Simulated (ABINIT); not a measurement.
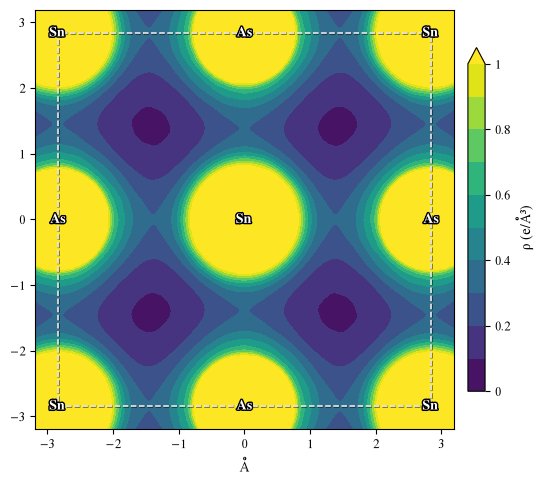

SnAs. Valence pseudo-density on the (010) plane of the conventional cell.

Space group Fm-3m; computed pressure about 5 GPa in this cell.

Method: ABINIT Kohn-Sham DFT of a periodic cell, PBE, spin-orbit coupling, JTH PAW PBE v2.0 (ABINIT 10.8.3).

In a PAW calculation such maps are meaningful between the atoms, not at the nuclei.

Input file:

```
# Datasets: ground state, then fixed potential
ndtset 2

# Pseudopotentials
pp_dirpath "./"
pseudos "Sn.GGA_PBE-JTH.xml, As.GGA_PBE-JTH.xml"

# Structure
acell 3*1.0
rprim
     0.0000000000     5.3677670570     5.3677670570
     5.3677670570     0.0000000000     5.3677670570
     5.3677670570     5.3677670570     0.0000000000
ntypat 2
znucl 50 33
natom 2
typat 1 2
xcart
     0.0000000000     0.0000000000     0.0000000000
     2.8405000000     2.8405000000     2.8405000000 Angstrom

# Plane-wave basis
ecut 22.0
pawecutdg 44.0

# Exchange and correlation
ixc 11

# Bands and occupations
occopt 3
tsmear 0.05 eV

# Spin
nspinor 2
nspden 1
pawspnorb 1

# SCF cycle
nstep 100

# Output
iomode 3
prtwf 0
prteig 0
prtebands 0
enunit 1
prtden1 1
prtvha1 1
prtvclmb1 1
prtpot1 1

# Dataset 1
kptopt1 4
ngkpt1 8 8 8
nshiftk1 1
shiftk1 0.0 0.0 0.0
nband1 38
tolvrs1 1.0e-9

# Dataset 2: bands along G-X-W-K-G-L-U-W-L-K
iscf2 -2
getden2 1
nband2 50
nbdbuf2 8
tolwfr2 1.0e-11
kptopt2 -9
ndivsm2 8
prteig2 1
prtvol2 -3
kptbounds2
     0.0000000000     0.0000000000     0.0000000000
     0.5000000000     0.0000000000     0.5000000000
     0.5000000000     0.2500000000     0.7500000000
     0.3750000000     0.3750000000     0.7500000000
     0.0000000000     0.0000000000     0.0000000000
     0.5000000000     0.5000000000     0.5000000000
     0.6250000000     0.2500000000     0.6250000000
     0.5000000000     0.2500000000     0.7500000000
     0.5000000000     0.5000000000     0.5000000000
     0.3750000000     0.3750000000     0.7500000000
```

Run with:

```sh
abinit run.abi > log 2>&1
```

Below, planes, directions and counts refer to the conventional cell (a = 5.68 Å, b = 5.68 Å, c = 5.68 Å, α = 90.00°, β = 90.00°, γ = 90.00°).

> Read the bonding off the picture.

The section cuts through Sn and As sites. Sn–As (2.84 Å): ρ at the midpoint is about 0.3 e/Å³. Between the atoms the lowest density in this plane is 0.08 e/Å³.

Cost: the PBE band structure with spin-orbit coupling behind this (2 atoms in its input) took 11 min of wall time on one thread of Arm Neoverse V2. The host was shared with other jobs.
